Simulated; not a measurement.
## Single-point calculation of Al2GaN3

The run: single-point calculation of Al2GaN3 (Cm, 36 atoms in the cell). Method and program: DFT, PBE, plane waves, PAW, no spin polarisation.

The structure derives from a Materials Project entry.

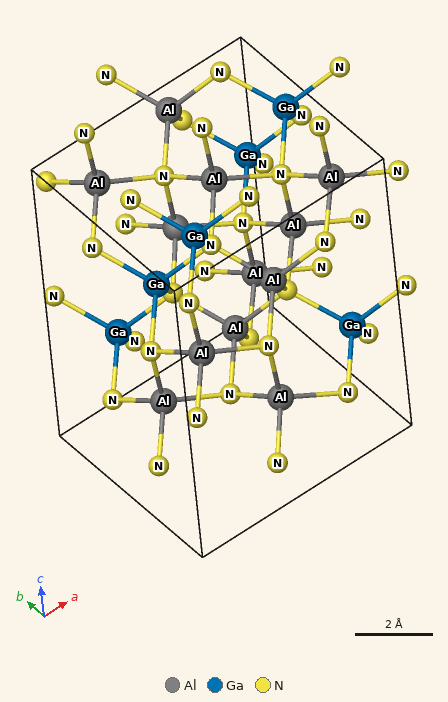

Figure 1. The structure (ball-and-stick view of the cell of the calculation, seen at an oblique angle; bonded neighbours outside the cell are drawn too).

### Input file
```yaml
crystal:
  lattice:
    - [1.9143666454, 0.0, -7.2299072435]
    - [5.7894607505, 4.7373964479, -0.001389473]
    - [5.7894607505, -4.7373964479, -0.001389473]
  atoms:
    - { symbol: Al, position: [0.6106663486, 0.9442146195, 0.9442146195] }
    - { symbol: Al, position: [0.6106663486, 0.6108812861, 0.2775479528] }
    - { symbol: Al, position: [0.6106663486, 0.2775479528, 0.6108812861] }
    - { symbol: Al, position: [0.2233272288, 0.8889051652, 0.8889051652] }
    - { symbol: Al, position: [0.2233272288, 0.5555718319, 0.2222384985] }
    - { symbol: Al, position: [0.2233272288, 0.2222384985, 0.5555718319] }
    - { symbol: Al, position: [0.5555723518, 0.2231076519, 0.2231076519] }
    - { symbol: Al, position: [0.5555723518, 0.8897743186, 0.5564409852] }
    - { symbol: Al, position: [0.5555723518, 0.5564409852, 0.8897743186] }
    - { symbol: Al, position: [0.8866289053, 0.5538924458, 0.5538924458] }
    - { symbol: Al, position: [0.8866289053, 0.2205591124, 0.8872257791] }
    - { symbol: Al, position: [0.8866289053, 0.8872257791, 0.2205591124] }
    - { symbol: Ga, position: [0.9422579499, 0.277157432, 0.277157432] }
    - { symbol: Ga, position: [0.9422579499, 0.9438240987, 0.6104907653] }
    - { symbol: Ga, position: [0.9422579499, 0.6104907653, 0.9438240987] }
    - { symbol: Ga, position: [0.2784367175, 0.6095513958, 0.6095513958] }
    - { symbol: Ga, position: [0.2784367175, 0.2762180625, 0.9428847292] }
    - { symbol: Ga, position: [0.2784367175, 0.9428847292, 0.2762180625] }
    - { symbol: "N", position: [0.8147534322, 0.1473034985, 0.1473034985] }
    - { symbol: "N", position: [0.8147534322, 0.8139701651, 0.4806368318] }
    - { symbol: "N", position: [0.8147534322, 0.4806368318, 0.8139701651] }
    - { symbol: "N", position: [0.1471523341, 0.4813652367, 0.4813652367] }
    - { symbol: "N", position: [0.1471523341, 0.1480319033, 0.81469857] }
    - { symbol: "N", position: [0.1471523341, 0.81469857, 0.1480319033] }
    - { symbol: "N", position: [0.4850254221, 0.8184266004, 0.8184266004] }
    - { symbol: "N", position: [0.4850254221, 0.4850932671, 0.1517599337] }
    - { symbol: "N", position: [0.4850254221, 0.1517599337, 0.4850932671] }
    - { symbol: "N", position: [0.0987609828, 0.7647622466, 0.7647622466] }
    - { symbol: "N", position: [0.0987609828, 0.4314289133, 0.0980955799] }
    - { symbol: "N", position: [0.0987609828, 0.0980955799, 0.4314289133] }
    - { symbol: "N", position: [0.4362948776, 0.0952499886, 0.0952499886] }
    - { symbol: "N", position: [0.4362948776, 0.7619166553, 0.428583322] }
    - { symbol: "N", position: [0.4362948776, 0.428583322, 0.7619166553] }
    - { symbol: "N", position: [0.7563224593, 0.431428719, 0.431428719] }
    - { symbol: "N", position: [0.7563224593, 0.0980953857, 0.7647620524] }
    - { symbol: "N", position: [0.7563224593, 0.7647620524, 0.0980953857] }
basis:
  ecutwfc: "300 eV"
  xc_grid: 2
kpoints:
  mp_grid: { grid: [2, 2, 2], shift: [0.5, 0.5, 0.5] }
hamiltonian:
  xc: pbe
scf:
  occupations: { method: gaussian, width: 0.01 }
  convergence: { dr2_threshold: 1.0e-09 }
output:
  forces: true
  eigenvalues: true
  stress: true
```

Run on 4 threads of Arm Neoverse V1, 24 GiB of memory available, shared host.

Launch command:
```bash
dft run input.yaml --threads 4 --pin off --max-ram 10240MiB --backend cpu --events-out ev --progress --plain --runs-dir out
```

### The program's output
```
Warning: basis.ecutwfc = 300 eV is below the records' recommended 420 eV, and the density's cutoff is lower with it unless basis.ecutrho_ratio is high enough to keep the records' density cutoff: compare with a run at a higher cutoff
Engine: dft, aarch64-unknown-linux-gnu
Pseudopotentials: kind: paw
Pseudopotential: Al, paw, valence charge 3, recommended cutoff 420 eV (normal), Al.paw
Pseudopotential: Ga, paw, valence charge 13, recommended cutoff 420 eV (normal), Ga.paw
Pseudopotential: N, paw, valence charge 5, recommended cutoff 420 eV (normal), N.paw
Functional definition: PBE
  parameter kappa = 0.804
  parameter beta = 0.06672455060314922
  exchange = pbe_x(kappa = kappa, mu = beta*pi^2/3)
  correlation = pbe_c(beta = beta)
Crystal: 36 atoms, lattice volume = 396.564 Å³
Basis set: ecut = 300 eV, 4705 PW (Γ), exchange–correlation on 90×90×90 points (8 copies of the dense FFT grid, shifted against one another)
Bands: 138, of which v1, the nominal top of the filled ones, is band 102 counted from 1 (101 counted from 0)
Symmetry: 6 space group operations
Space group: Cm (ITA 8), of the structure as read, at distance tolerance 7.3e-5 Å
k-points: 3 of 8 (time reversal used)
Non-local potential: Al, projectors of the file, l = 0: 2, l = 1: 2, l = 2: 1
Non-local potential: Ga, projectors of the file, l = 0: 2, l = 1: 2, l = 2: 3, l = 3: 1
Non-local potential: N, projectors of the file, l = 0: 2, l = 1: 2, l = 2: 1
PAW form: soft (Blöchl's): semilocal exchange-correlation on the pseudo side does not see the compensation charge
PAW one-centre angular grid: Al, 110 points (default); XC on 64 Gauss nodes
PAW one-centre angular grid: Ga, 590 points (default); XC on 64 Gauss nodes
PAW one-centre angular grid: N, 110 points (default); XC on 64 Gauss nodes
Initial density: superposition of atomic densities (neutral atoms: chi_scale 0, normalization atom), corrected by the library's trained network
Initial wavefunctions: pseudopotential atomic-orbital guess
Functional: x = pbe(κ = 0.804, μ = 0.2195149727645171), c = pbe(β = 0.06672455060314922)
SCF iter   1: F=—  HF=-36092.857259 eV  |F-HF|=—  |Δ(HF+E_count)|=         —  Δρ=9.76e-3  dr2=1.30e-1  ethr=1.77e-3  ⟨swp⟩=6.0  Hψ=1636  notcnv=0  defer=32
preconditioner: auto → Resta (q_TF=auto, 2.442 Å⁻¹)  ε∞=4.2  [insulator: Δε(μ)=4.184 eV  Ē_g=14.932 eV  σ=0.010 eV  W_gap=1.00  n_scr=92 (ndim 8)  ℏωp=26.6 eV  f_vac=0.000  D(μ)=0.00/eV (n_scr^D=0)  ε∞_Penn≈4.2]
SCF iter   2: F=—  HF=-36092.858575 eV  |F-HF|=—  |Δ(HF+E_count)|=   1.32e-3  Δρ=4.72e-3  dr2=3.01e-2  ethr=6.38e-5  ⟨swp⟩=2.0  Hψ=800  notcnv=0  defer=88
SCF iter   3: F=—  HF=-36092.874562 eV  |F-HF|=—  |Δ(HF+E_count)|=   1.60e-2  Δρ=1.35e-3  dr2=3.38e-3  ethr=1.48e-5  ⟨swp⟩=2.0  Hψ=621  notcnv=0  defer=28
automatic band count: iteration 3 solves 118 bands in place of 138: the levels show a gap, and the empty bands left out lie too high to hold charge; the band table lists the bands solved (type scf.n_extra_bands for more)
SCF iter   4: F=—  HF=-36092.875597 eV  |F-HF|=—  |Δ(HF+E_count)|=   1.03e-3  Δρ=4.04e-4  dr2=7.76e-4  ethr=1.66e-6  ⟨swp⟩=2.0  Hψ=648  notcnv=0  defer=28
SCF iter   5: F=—  HF=-36092.875461 eV  |F-HF|=—  |Δ(HF+E_count)|=   1.36e-4  Δρ=8.92e-5  dr2=7.47e-5  ethr=3.81e-7  ⟨swp⟩=2.0  Hψ=575  notcnv=0  defer=28
SCF iter   6: F=—  HF=-36092.880195 eV  |F-HF|=—  |Δ(HF+E_count)|=   4.73e-3  Δρ=2.17e-5  dr2=2.46e-6  ethr=3.66e-8  ⟨swp⟩=2.0  Hψ=587  notcnv=0  defer=28
SCF iter   7: F=—  HF=-36092.880086 eV  |F-HF|=—  |Δ(HF+E_count)|=   1.08e-4  Δρ=6.23e-6  dr2=1.42e-7  ethr=1.21e-9  ⟨swp⟩=2.0  Hψ=632  notcnv=0  defer=28
SCF iter   8: F=—  HF=-36092.880086 eV  |F-HF|=—  |Δ(HF+E_count)|=   7.40e-9  Δρ=1.67e-6  dr2=9.26e-9  ethr=6.97e-11  ⟨swp⟩=2.0  Hψ=618  notcnv=0  defer=28
SCF iter   9: F=-36092.880086 eV  HF=-36092.880086 eV  |F-HF|=1.96e-10  |Δ(HF+E_count)|=  8.51e-10  Δρ=3.93e-7  dr2=6.84e-10  ethr=1.00e-12  ⟨swp⟩=10.0  Hψ=1457  notcnv=0
SCF 1 converged in 9 iterations: F = -36092.880086 eV  dr2 = 6.84e-10
  greatest PAW one-centre occupation: 0.995 electrons in one spin orbital (limit 2), on the Ga atom at site 17 (counted from 0), in its partial waves of l = 2
```

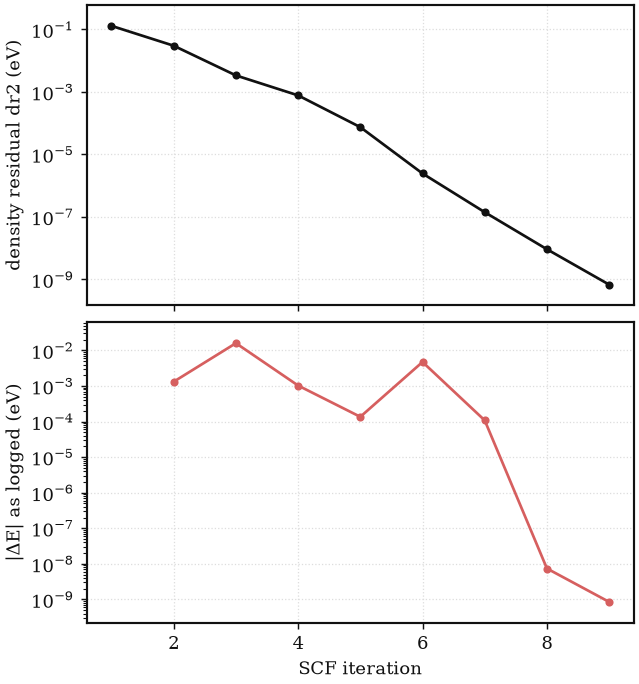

Figure 2. Convergence of the self-consistent field: density residual dr2 and size of the energy change against the SCF iteration. The residual falls at every step.

```
SCF converged after 9 iterations
Free energy (F): -36092.880086 eV
Harris-Foulkes:  -36092.880086 eV  (|F-HF|=1.96e-10)
Internal energy: -36092.880086 eV  (E = F + TS)
E sigma→0 (E₀):  -36092.880086 eV
Fermi energy:    9.769974 eV
--- Per-component energies (eV) ---
  E_band       = 25.815339
  E_kinetic    = 3401.669678
  E_local      = -17770.383220  (includes V_loc(G=0)·N_el)
  E_nonlocal   = 3501.962983
  E_hartree    = 7963.756534
  E_xc         = -1997.112684
  E_vxc        = -2103.388088  (∫ρ·V_xc dr)
  E_paw        = -19871.554709  (= ΣΔE_a)
  E_vpaw       = -2931.560773  (= ΣTr[D̂ρ^β])
  E_aug_tail   = 0.002341  (compensation charges beyond the density's cutoff)
  E_ewald      = -11321.221010
  E_smearing   = -0.000000  (= −TS)
  E_closure    = -0.000000  (closes the sum)
  Σ components = -36092.880086   (vs F -36092.880086, Δ=0.00e0)
--- Forces (eV/Å), atoms counted from 1 ---
  atom   1  Al    -0.01972144     0.00000000     0.00837885
  atom   2  Al    -0.01972144     0.00000000     0.00837885
  atom   3  Al    -0.01972144     0.00000000     0.00837885
  atom   4  Al    -0.00053807    -0.00000000     0.00288273
  atom   5  Al    -0.00053807    -0.00000000     0.00288273
  atom   6  Al    -0.00053807    -0.00000000     0.00288273
  atom   7  Al    -0.00302444    -0.00000000     0.00668133
  atom   8  Al    -0.00302444    -0.00000000     0.00668133
  atom   9  Al    -0.00302444    -0.00000000     0.00668133
  atom  10  Al     0.00110979    -0.00000000    -0.00243480
  atom  11  Al     0.00110979    -0.00000000    -0.00243480
  atom  12  Al     0.00110979    -0.00000000    -0.00243480
  atom  13  Ga    -0.01240068     0.00000000     0.01462462
  atom  14  Ga    -0.01240068     0.00000000     0.01462462
  atom  15  Ga    -0.01240068     0.00000000     0.01462462
  atom  16  Ga    -0.01787010     0.00000000     0.00613561
  atom  17  Ga    -0.01787010     0.00000000     0.00613561
  atom  18  Ga    -0.01787010     0.00000000     0.00613561
  atom  19  N      0.01780240     0.00000000    -0.00818582
  atom  20  N      0.01780240     0.00000000    -0.00818582
  atom  21  N      0.01780240     0.00000000    -0.00818582
  atom  22  N      0.02062542     0.00000000    -0.01489739
  atom  23  N      0.02062542     0.00000000    -0.01489739
  atom  24  N      0.02062542     0.00000000    -0.01489739
  atom  25  N      0.00287698     0.00000000    -0.00497415
  atom  26  N      0.00287698     0.00000000    -0.00497415
  atom  27  N      0.00287698     0.00000000    -0.00497415
  atom  28  N     -0.00392596    -0.00000000     0.00428722
  atom  29  N     -0.00392596    -0.00000000     0.00428722
  atom  30  N     -0.00392596    -0.00000000     0.00428722
  atom  31  N      0.01096943    -0.00000000     0.00612270
  atom  32  N      0.01096943    -0.00000000     0.00612270
  atom  33  N      0.01096943    -0.00000000     0.00612270
  atom  34  N      0.00427265    -0.00000000    -0.01869715
  atom  35  N      0.00427265    -0.00000000    -0.01869715
  atom  36  N      0.00427265    -0.00000000    -0.01869715
  max |Σ_I F_I| component: 5.28e-4 eV/Å
--- Stress (GPa, compression-positive) ---
        0.033388      -0.000000      -0.085357
       -0.000000      -0.103570      -0.000000
       -0.085290      -0.000000      -0.110813
  P = ⅓ Tr σ = -0.0603 GPa (-0.603 kbar)
--- Band table (eV) ---
  k-point 0: bands = ["-7.3755", "-6.7958", "-6.7951", "-6.7951", "-6.5866", "-6.5866", "-6.4975", "-6.3118", "-6.2504", "-6.2504", "-6.1306", "-6.0289", "-6.0289", "-5.9930", "-5.9930", "-5.6432", "-5.4305", "-5.4305", "-5.3824", "-5.3250", "-5.3250", "-5.3070", "-5.3054", "-5.2871", "-5.2871", "-5.2510", "-5.2510", "-5.2330", "-5.2122", "-5.2122", "-5.1938", "-5.1821", "-5.1821", "-5.1665", "-5.0993", "-5.0320", "-5.0320", "-4.7963", "-4.7302", "-4.7302", "-4.5177", "-4.4713", "-4.4713", "-4.0889", "-4.0889", "-4.0513", "-3.7434", "-3.7434", "2.2863", "2.3896", "2.3896", "2.4715", "2.5147", "2.5147", "2.9321", "2.9726", "2.9726", "3.1211", "3.1556", "3.1556", "3.2092", "3.2092", "3.3247", "3.3247", "3.5643", "3.5698", "3.5698", "4.2766", "4.2849", "4.2849", "4.8374", "4.8374", "5.5377", "5.5377", "5.5404", "5.8107", "5.8307", "5.8307", "6.0501", "6.0501", "6.0881", "6.0881", "6.2502", "6.2636", "6.2636", "6.3791", "6.5358", "6.5358", "6.5860", "6.6004", "6.6323", "6.6323", "6.7830", "6.8029", "6.8029", "6.9275", "6.9331", "7.1546", "7.1670", "7.1670", "7.6226", "7.6767", "11.8632", "12.8544", "12.8544", "12.8698", "13.3534", "13.3534", "13.3910", "13.5975", "13.5996", "13.5996", "13.7086", "13.7086", "13.7349", "13.9736", "13.9736", "14.1042"]
  k-point 1: bands = ["-7.2610", "-6.9429", "-6.7906", "-6.7611", "-6.7197", "-6.4870", "-6.4273", "-6.4221", "-6.3256", "-6.1756", "-6.1262", "-6.0794", "-6.0754", "-5.9958", "-5.9084", "-5.6342", "-5.5381", "-5.3374", "-5.3307", "-5.3298", "-5.3170", "-5.3164", "-5.3074", "-5.2932", "-5.2725", "-5.2692", "-5.2364", "-5.2299", "-5.2248", "-5.2121", "-5.2081", "-5.1861", "-5.1856", "-5.1854", "-5.1553", "-5.0626", "-4.9610", "-4.7605", "-4.7521", "-4.6020", "-4.4234", "-4.3894", "-4.3564", "-4.3276", "-4.0102", "-3.9511", "-3.9097", "-3.7591", "1.6869", "1.9079", "2.0809", "2.1499", "2.4523", "2.5605", "2.7327", "2.7349", "2.8177", "2.8739", "2.9430", "3.3684", "3.4561", "3.6187", "4.1212", "4.1278", "4.2674", "4.2903", "4.7286", "4.7676", "4.7927", "4.8294", "4.8722", "4.8809", "4.9026", "5.0226", "5.3133", "5.3416", "5.4286", "5.7308", "5.7408", "5.7437", "6.1130", "6.1258", "6.1420", "6.1596", "6.2153", "6.2518", "6.2677", "6.2816", "6.4427", "6.4664", "6.5968", "6.6217", "6.6772", "6.7563", "6.7566", "6.7626", "6.7835", "7.1017", "7.1042", "7.2216", "7.5242", "7.5425", "12.2805", "12.4553", "13.3281", "13.3418", "13.3502", "13.4373", "13.5015", "13.5165", "13.6529", "13.7037", "14.0103", "14.0161", "14.3437", "14.5806", "14.6752", "14.7001"]
  k-point 2: bands = ["-7.2641", "-6.9223", "-6.8127", "-6.8127", "-6.5754", "-6.5754", "-6.4968", "-6.3174", "-6.2546", "-6.2546", "-6.2012", "-6.0562", "-6.0562", "-5.9664", "-5.9664", "-5.6543", "-5.4228", "-5.4228", "-5.3822", "-5.3166", "-5.3166", "-5.3066", "-5.3053", "-5.2855", "-5.2855", "-5.2692", "-5.2692", "-5.2574", "-5.1999", "-5.1999", "-5.1937", "-5.1783", "-5.1783", "-5.1661", "-5.1041", "-4.9770", "-4.9770", "-4.7372", "-4.7372", "-4.7121", "-4.4341", "-4.4341", "-4.4182", "-4.1301", "-4.1301", "-4.0243", "-3.7893", "-3.7893", "1.7321", "2.0226", "2.0226", "2.0436", "2.5176", "2.5176", "2.7254", "2.7254", "2.7699", "2.9186", "2.9186", "3.4709", "3.4709", "3.5402", "4.1164", "4.1164", "4.2748", "4.2748", "4.7088", "4.7702", "4.7702", "4.8457", "4.8457", "4.9370", "4.9370", "5.0209", "5.3370", "5.3370", "5.4195", "5.7124", "5.7475", "5.7475", "6.0389", "6.1584", "6.1584", "6.2242", "6.2301", "6.2301", "6.2667", "6.2667", "6.4159", "6.4367", "6.6128", "6.6128", "6.6848", "6.7022", "6.7685", "6.7687", "6.7687", "7.1256", "7.1256", "7.1876", "7.5214", "7.5838", "12.2004", "12.5736", "13.3267", "13.3267", "13.4047", "13.4821", "13.4821", "13.5403", "13.6429", "13.6429", "14.0092", "14.0092", "14.3199", "14.6359", "14.6359", "14.6611"]
```

### Results in brief

```csv
quantity,value
outcome,converged
space group (tolerance 0.01 Å),Cm (8)
electrons treated,204
free energy,−36092.8801 eV
Fermi energy,9.770 eV
gap on the k-point mesh,4.19 eV
pressure,−0.06 GPa
largest force (length of the vector),0.025 eV/Å
wall time,5.3 s (CPU time 20 s)
peak memory,0.7 GiB
```

### Remarks

Settings chosen away from the usual ones: scf.convergence.dr2_threshold set to 1e-09; basis.ecutwfc set to 300 eV (from 420). These settings are looser than, or depart from, a standard set-up, so the numbers are not reference values for this system. Warnings of the run: the cutoff is below the recommended one.
